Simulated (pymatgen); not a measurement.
# Diffraction lines of In₃Ru

In₃Ru is tetragonal, space group P4₂/mnm (No. 136). This is a computed pattern, not a measured one: kinematic X-ray intensities for Cu Kα radiation (1.5418 Å) from 0° to 55°, with the atoms at rest and neutral spherical atoms. Lines under 2 % of the strongest are left out.

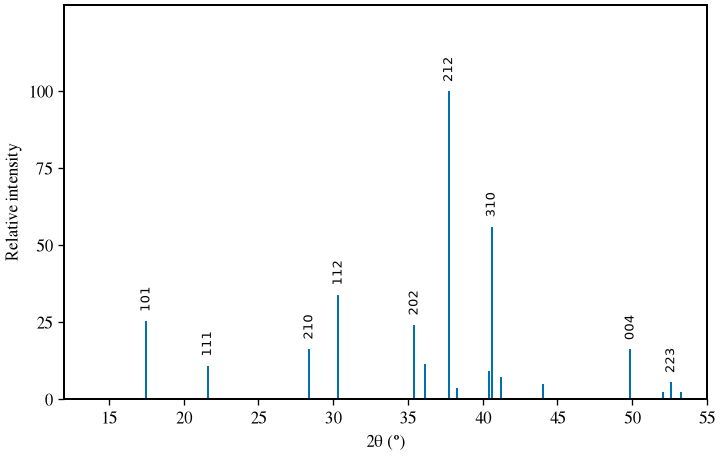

## Questions

1. What d belongs to the highest line, at 2θ = 37.74°?
2. Where would the line at 30.35° stand with Mo Kα radiation (0.71073 Å)?
3. (310) stands at 40.59° and (004) at 49.88°. What are a and c of this tetragonal cell?
4. How many lines reach a fifth of the strongest?

## Answers

1. d = λ / (2 sin θ) = 1.5418 / (2 × sin 18.870°) = 2.384 Å; the planes are (212).
2. The spacing stays at 2.945 Å, so sin θ = 0.71073 / (2 × 2.945) = 0.1207 and 2θ = 13.9°.
3. (310) gives a = d√(h² + k²) = 2.223 × 3.162 = 7.03 Å; (004) gives c = 4d = 4 × 1.828 = 7.31 Å.
4. Five: at 17.5°, 30.3°, 35.4°, 37.7° and 40.6°.

Measured cost: 1.4 s on 1 thread of Arm Neoverse V1, shared host (pymatgen, X-ray powder pattern, In3Ru).
